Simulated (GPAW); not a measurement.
System: CaF$_{2}$, space group P4/mmm, 3 atoms in the cell; a = 3.750 Å, c = 3.023 Å (tetragonal axes). Starting point: PBE, GPAW PAW data sets (gpaw-data 1.2.1), no spin polarisation, no spin-orbit coupling, 4×4×4 k mesh, 600 eV cutoff, Fermi-Dirac smearing of 0.001 eV (GPAW 26.7.0). Many-body step: G0W0 with response cutoff 100 eV, frequency model plasmon pole and response bands 96, extrapolated in the response cutoff.

In PBE the smallest gap over these k points is 5.16 eV, with direct gaps of 5.76 eV at Γ and 6.43 eV at A.

What does G0W0 give?

Answer. Over the k points that were corrected, the smallest gap goes from 5.16 eV in PBE (A to Γ) to 9.54 eV in G0W0 (A to Γ), a change of +4.38 eV (+85 %). Counted from the valence top, the lowest empty level moves by +4.38 eV at Γ and +4.29 eV at A: a spread of 0.09 eV on a mean of 4.33 eV, so one scissor shift describes this level well. The quasiparticle weight (renormalisation factor) lies between 0.80 and 0.88 for the top filled and first empty levels.

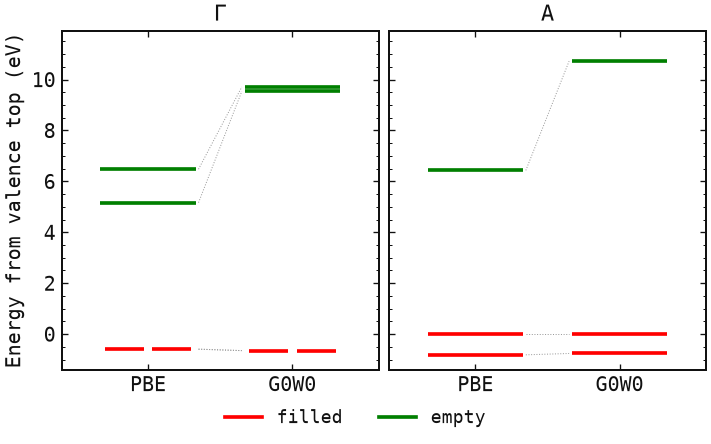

Levels at Γ and A in PBE and in G0W0, each set counted from its own valence top. Degenerate partners of corrected states are drawn at the same energy.

| k point | PBE direct gap (eV) | G0W0 direct gap (eV) |
| --- | --- | --- |
| Γ | 5.76 | 10.19 |
| A | 6.43 | 10.72 |

The k mesh is coarse (spacing up to 0.52 Å⁻¹), so the values aren't converged. The quasiparticle gap is taken among the few k points that were corrected. The long-wavelength limit can be off by a per cent or two. The usual form of CaF2 is fluorite. The mesh is finite, so these values aren't fully converged.

The GPAW run behind this (3 atoms in its input) took 9.1 min of wall time on one thread of Arm Neoverse V2. The host was shared with other jobs.
